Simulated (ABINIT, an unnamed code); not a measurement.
# CaO2 (I4/mmm): changed settings of a GW run in ABINIT

A base run on CaO2 (I4/mmm), then changed inputs.

Method: PBEsol and many-body steps on it, plane waves, in ABINIT 10.8.3.

## Step 1: Starting point

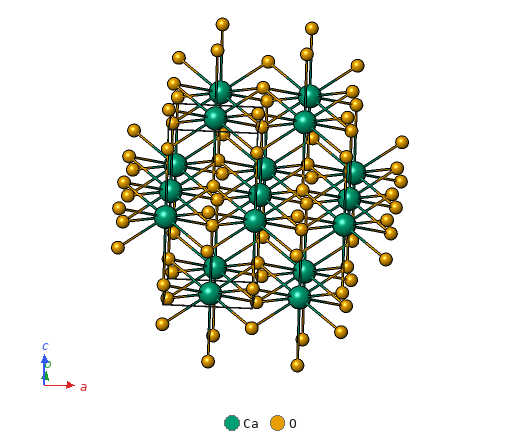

Start, viewed slightly off an axis; calcium teal, oxygen orange. 2×2×1 cells are drawn. This picture shows the conventional cell, with its axes. Some periodic images of atoms are drawn too.

As a file:

```cif
data_structure
_symmetry_space_group_name_H-M 'P 1'
_symmetry_Int_Tables_number 1
_cell_length_a 4.0808
_cell_length_b 4.0808
_cell_length_c 4.0808
_cell_angle_alpha 132.605
_cell_angle_beta 132.605
_cell_angle_gamma 69.275
_cell_volume 36.13
loop_
_atom_site_label
_atom_site_type_symbol
_atom_site_fract_x
_atom_site_fract_y
_atom_site_fract_z
_atom_site_occupancy
Ca1 Ca 0.50000 0.50000 0.00000 1
O2 O 0.88795 0.88795 0.00000 1
O3 O 0.11205 0.11205 0.00000 1
```

The cell and positions are those that the Materials Project relaxed with its own functionals (PBE, PBE+U or r2SCAN), kept fixed.

## Step 2: Screening, 4×4×4 mesh, 34 bands, screening to 114.3 eV

This step: ABINIT 10.8.3; RPA screening on PBEsol, plane waves, norm-conserving pseudopotentials.

The RPA dielectric matrix is built and inverted for each q.

Input file run.abi:

```
acell 3*1.0 Angstrom
rprim 
  -1.640122151100 1.640122151100 3.357568460000
  1.640122151100 -1.640122151100 3.357568460000
  1.640122151100 1.640122151100 -3.357568460000
ntypat 2
znucl 20 8
natom 3
typat 1 2 2
xred 
  0.500000000000 0.500000000000 0.000000000000
  0.887950980000 0.887950980000 0.000000000000
  0.112049020000 0.112049020000 0.000000000000
pp_dirpath "pseudos"
pseudos "Ca.upf, O.upf"
ecut 36
ngkpt 4 4 4
nshiftk 1
shiftk 0 0 0
kptopt 1
chksymbreak 0
istwfk *1
occopt 1
irdwfk 1
optdriver 3
nband 34
ecuteps 4.2
inclvkb 2
awtr 1
symchi 1
indata_prefix "in"
outdata_prefix "out"
tmpdata_prefix "tmp"
```

The run is started by

```console
OMP_NUM_THREADS=1 mpirun -n 4 abinit run.abi > log
```

Log:

```text
.Version 10.8.3 of ABINIT. v10.8.2 released Aug 2026.

 Symmetries : space group I4/m m m (#139); Bravais tI (body-center tetrag.)
[... echo of the input left out ...]
== DATASET  1 ==================================================================
-   mpi_nproc: 4, omp_nthreads: 1 (-1 if OMP is not activated)

--- !DatasetInfo
iteration_state: {dtset: 1, }
dimensions: {natom: 3, nkpt: 13, mband: 34, nsppol: 1, nspinor: 1, nspden: 1, mpw: 2540, }
cutoff_energies: {ecut:  36.0, pawecutdg:  -1.0, }
electrons: {nelect:   2.20000000E+01, charge:   0.00000000E+00, occopt:   1.00000000E+00, tsmear:   1.00000000E-02, }

 SCREENING: Calculation of the susceptibility and dielectric matrices

 Based on a program developped by R.W. Godby, V. Olevano, G. Onida, and L. Reining.
 Incorporated in ABINIT by V. Olevano, G.-M. Rignanese, and M. Torrent.
.Using double precision arithmetic ; gwpc =  8

[... cell and pseudopotentials left out ...]
--------------------------------------------------------------------------------

 ==== K-mesh for the wavefunctions ====
 Number of points in the irreducible wedge :    13
[... list of points left out ...]
 Together with 16 symmetry operations and time-reversal symmetry
 yields    64 points in the full Brillouin Zone.

 ==== Q-mesh for the screening function ====
 Number of points in the irreducible wedge :    13
[... list of points left out ...]
 Together with 16 symmetry operations and time-reversal symmetry
 yields    64 points in the full Brillouin Zone.

 setmesh: FFT mesh size selected  =    72x   72x   72
          total number of points  =       373248

 vcoul_init : cutoff-mode = AUXILIARY_FUNCTION
 q-points for optical limit:   1
     1)      0.000010    0.000020    0.000030

- screening: taking advantage of time-reversal symmetry
- Maximum band index for partially occupied states nbvw = 11
- Remaining bands to be divided among processors   nbcw = 23
- Number of bands treated by each node ~5

 Number of electrons calculated from density =   22.0000; Expected =   22.0000
 average of density, n =  0.090238
 r_s =    1.3831
 omega_plasma =   28.9768 [eV]

 calculating chi0 at frequencies [eV] :
  1    0.000000E+00    0.000000E+00
  2    0.000000E+00    2.897677E+01

--------------------------------------------------------------------------------
  q-point number  1        q = ( 0.000000, 0.000000, 0.000000) [r.l.u.]
--------------------------------------------------------------------------------
[... chi0 elements left out ...]
 For q-point:  0.000010 0.000020 0.000030
  dielectric constant =   3.3254
  dielectric constant without local fields =   3.5928

  Average fulfillment of the sum rule on Im[epsilon] for q-point    1 :     32.21  [%]
[... wings left out ...]
  q-point number  2        q = ( 0.250000, 0.000000, 0.000000) [r.l.u.]
--------------------------------------------------------------------------------
[... chi0 elements left out ...]
  Average fulfillment of the sum rule on Im[epsilon] for q-point    2 :     52.86  [%]

 [... 11 further q-points ...]
```

Wall time 2.1 min (4 MPI ranks of Arm Neoverse V2, shared host); peak memory 5.7 GiB; 8.3 min of CPU time.

This step gave:

* ε∞ with local fields, on this mesh, along the program's q direction: 3.325
* the same without local fields: 3.593
* plasma frequency: 28.98 eV
* plane waves in the screening matrix: 105

Local fields lower ε∞ by 7 %. On a Γ-centred mesh this coarse the value itself is usually too large, while a short band sum pulls it down.

## Step 3: Base

The self-energy is evaluated for the states that the input lists, and the levels follow from it, in one-shot runs by the linearised quasiparticle equation.

This step: G0W0 on PBEsol, plane waves, norm-conserving pseudopotentials.

Edit run.abi of step 2 so:

```diff
@@ -24,8 +24,19 @@
 irdwfk 1
-optdriver 3
+optdriver 4
 nband 34
+gwcalctyp 0
+ecutsigx 36
+symsigma 1
+nkptgw 3
+kptgw 
+  0.5000000000 0.5000000000 0.5000000000
+  -0.2500000000 -0.2500000000 0.2500000000
+  0.0000000000 0.0000000000 0.0000000000
+bdgw 
+  10 13
+  10 13
+  10 13
 ecuteps 4.2
-inclvkb 2
-awtr 1
-symchi 1
+irdscr 1
+ppmodel 1
 indata_prefix "in"
```

Log:

```text
.Version 10.8.3 of ABINIT. v10.8.2 released Aug 2026.

 Symmetries : space group I4/m m m (#139); Bravais tI (body-center tetrag.)
[... echo of the input left out ...]
== DATASET  1 ==================================================================
-   mpi_nproc: 4, omp_nthreads: 1 (-1 if OMP is not activated)

--- !DatasetInfo
iteration_state: {dtset: 1, }
dimensions: {natom: 3, nkpt: 13, mband: 34, nsppol: 1, nspinor: 1, nspden: 1, mpw: 2540, }
cutoff_energies: {ecut:  36.0, pawecutdg:  -1.0, }
electrons: {nelect:   2.20000000E+01, charge:   0.00000000E+00, occopt:   1.00000000E+00, tsmear:   1.00000000E-02, }

 SIGMA: Calculation of the GW corrections

 Based on a program developped by R.W. Godby, V. Olevano, G. Onida, and L. Reining.
 Incorporated in ABINIT by V. Olevano, G.-M. Rignanese, and M. Torrent.
.Using double precision arithmetic ; gwpc =  8

[... cell and pseudopotentials left out ...]
--------------------------------------------------------------------------------

 ==== K-mesh for the wavefunctions ====
 Number of points in the irreducible wedge :    13
[... list of points left out ...]
 Together with 16 symmetry operations and time-reversal symmetry
 yields    64 points in the full Brillouin Zone.

 ==== Q-mesh for screening function ====
 Number of points in the irreducible wedge :    13
[... list of points left out ...]
 Together with 16 symmetry operations and time-reversal symmetry
 yields    64 points in the full Brillouin Zone.

 vcoul_init : cutoff-mode = AUXILIARY_FUNCTION
 q-points for optical limit:   1
     1)      0.000010    0.000020    0.000030
 setmesh: FFT mesh size selected  =   120x  120x  120
          total number of points  =      1728000

 Number of electrons calculated from density =   22.0000; Expected =   22.0000
 average of density, n =  0.090238
 r_s =    1.3831
 omega_plasma =   28.9768 [eV]

 === KS Band Gaps ===
  >>>> For spin  1
   Minimum direct gap =   2.9358 [eV], located at k-point      :   0.5000  0.5000  0.5000
   Fundamental gap    =   2.9348 [eV], Top of valence bands at :   0.5000  0.5000  0.5000
                                       Bottom of conduction at :  -0.2500 -0.2500  0.2500
 SIGMA fundamental parameters:
 PLASMON POLE MODEL  1
 number of plane-waves for SigmaX                 2525
 number of plane-waves for SigmaC and W            105
 number of plane-waves for wavefunctions          2525
 number of bands                                    34
 number of independent spin polarizations            1
 number of spinorial components                      1
 number of k-points in IBZ                          13
 number of q-points in IBZ                          13
 number of symmetry operations                      16
 number of k-points in BZ                           64
 number of q-points in BZ                           64
 number of frequencies for dSigma/dE                 9
 frequency step for dSigma/dE [eV]                0.25
 number of omega for Sigma on real axis              0
 max omega for Sigma on real axis  [eV]           0.00
 zcut for avoiding poles [eV]                     0.10

 EPSILON^-1 parameters (SCR file):
 dimension of the eps^-1 matrix on file            105
 dimension of the eps^-1 matrix used               105
 number of plane-waves for wavefunctions          2525
 number of bands                                    34
 number of q-points in IBZ                          13
 number of frequencies                               2
 number of real frequencies                          1
 number of imag frequencies                          1

 matrix elements of self-energy operator (all in [eV])

 Perturbative Calculation

--- !SelfEnergy_ee
iteration_state: {dtset: 1, }
kpoint     : [   0.500,    0.500,    0.500, ]
spin       : 1
KS_gap     :    2.936
QP_gap     :    5.807
Delta_QP_KS:    2.872
data: !SigmaeeData |
     Band     E0 <VxcDFT>   SigX SigC(E0)      Z dSigC/dE  Sig(E)    E-E0       E
       10   5.158 -20.226 -25.887   5.021   0.797  -0.255 -20.736  -0.510   4.648
       11   5.158 -20.226 -25.887   5.021   0.797  -0.255 -20.736  -0.510   4.648
       12   8.094 -17.996 -11.681  -3.391   0.808  -0.238 -15.634   2.362  10.455
       13   8.174 -12.356  -6.121  -3.488   0.860  -0.163  -9.994   2.361  10.536

--- !SelfEnergy_ee
iteration_state: {dtset: 1, }
kpoint     : [  -0.250,   -0.250,    0.250, ]
spin       : 1
KS_gap     :    3.467
QP_gap     :    6.497
Delta_QP_KS:    3.030
data: !SigmaeeData |
     Band     E0 <VxcDFT>   SigX SigC(E0)      Z dSigC/dE  Sig(E)    E-E0       E
       10   4.626 -19.468 -25.190   4.965   0.798  -0.253 -20.072  -0.604   4.021
       11   4.626 -19.468 -25.190   4.965   0.798  -0.253 -20.072  -0.604   4.021
[...]
--- !SelfEnergy_ee
iteration_state: {dtset: 1, }
kpoint     : [   0.000,    0.000,    0.000, ]
spin       : 1
KS_gap     :    4.770
QP_gap     :    8.097
Delta_QP_KS:    3.327
data: !SigmaeeData |
     Band     E0 <VxcDFT>   SigX SigC(E0)      Z dSigC/dE  Sig(E)    E-E0       E
[...]
11   4.019 -18.590 -24.397   4.903   0.799  -0.252 -19.312  -0.722   3.297
       12   8.788 -13.094  -6.455  -3.597   0.856  -0.168 -10.489   2.605  11.394
       13   9.572 -20.399 -12.835  -3.859   0.795  -0.257 -17.452   2.947  12.519

== END DATASET(S) ==============================================================
================================================================================

 -outvars: echo values of variables after computation  --------
           etotal      0.0000000000E+00
            nband          34
             nkpt          13
          spgroup         139
 [... the other variables as echoed above ...]

 Calculation completed.
```

It took 34 s on 4 MPI ranks; peak memory 7.8 GiB; 2.2 min of CPU time.

Numbers from this step:

```
G0W0 gap on the points computed              : 5.807 eV
starting gap on the mesh                     : 2.935 eV
k of the valence top                         : 0.5, 0.5, 0.5
k of the conduction bottom                   : 0.5, 0.5, 0.5
Z at the valence top                         : 0.797
Z at the conduction bottom                   : 0.808
least direct G0W0 gap on the computed points : 5.807 eV
```

The gap on the mesh goes from 2.93 eV to 5.81 eV, a correction of +2.87 eV.

(Continued in part 2 of 2.)

[Paths, hosts, dates, memory and timing lines, banners, echoed tables and standing remarks are left out of the program output.]

[Logs are printed without paths, hosts, clocks, repeated set-up lines and the standing remarks that a program may print on its own settings, such as how far it seeks lower states.]

[Runs of the session that timed out or met a known fault of the program may be left out.]

[Hosts, paths, dates, database ids (printed as entryN), source tags and the programs' standing remarks are cut or masked in the printed files.]

[G0W0 gaps are taken among the corrected bands and points alone; a level outside them can change the order at an edge.]

[Where the unnamed code stands beside ABINIT at settings called matched, ABINIT's density can come from a denser mesh and the files from another edition; pairs whose starting gaps differed by over 0.03 eV were left out, so agreement reads better than it is.]
